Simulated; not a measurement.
# Reflectivity of GaSe

GaSe in the hexagonal space group P6₃/mmc, a = 3.742 Å and c = 15.919 Å. The run used LDA, from independent transitions between the bands, on a mesh of 9 × 9 × 2 k-points, with Gaussian lines of 0.17 eV full width. The curve follows from the dielectric function for the field along the optic axis.

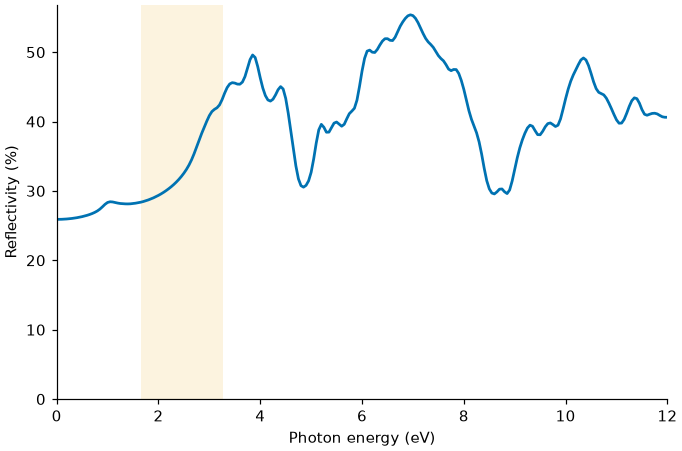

At normal incidence a surface in air reflects 25.9 % of light far below the gap, as long as the ions hold still. In the range shown reflectivity peaks at 7.0 eV with 55 %. Visible light is shaded.

Small bumps, above all near the onset, can be left over from the k-mesh. Excitons are missing, so measured absorption is stronger near its onset. Local fields are left out too. The gap of LDA is as a rule too small: direct transitions that show just above it here may need more energy in the real crystal.

Values given without a source come from calculations.

Run time: 1.7 min on 4 threads of Intel Xeon Platinum 8252C at 3.80GHz (Skylake/Cascade Lake), shared host (SCF and optical response, LDA, GaSe, 8 atoms, k-mesh 7×7×2, cutoff 420 eV, dense mesh 9×9×2).
